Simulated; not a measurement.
# The band structure of SrMoO₃

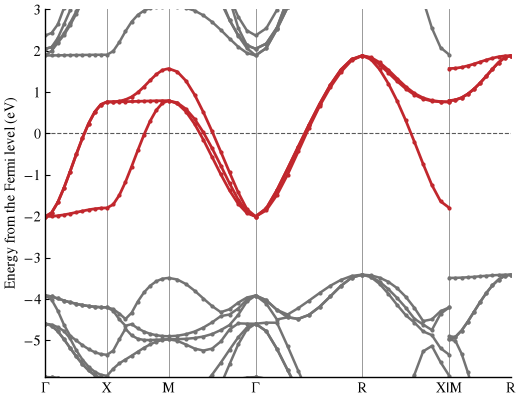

SrMoO₃ in the cubic space group Pm3̄m, a = 3.953 Å. The plot shows bands computed with PBEsol (a plane-wave cutoff of 472 eV and 8 × 8 × 8 k-points). Dots are the computed points. Zero is the Fermi level.

Three bands cross the Fermi level on these lines, so there is no gap. The lowest of them runs from −2.01 eV at Γ to 1.88 eV at R. Spin–orbit coupling isn't included.

Run time: 2.2 min on 4 threads of Intel Xeon at 2.50GHz (Skylake/Cascade Lake), shared host (SCF, optical response and bands, PBEsol, LAPW, SrMoO3, 5 atoms, k-mesh 8×8×8, cutoff 471.6 eV, dense mesh 12×12×12).
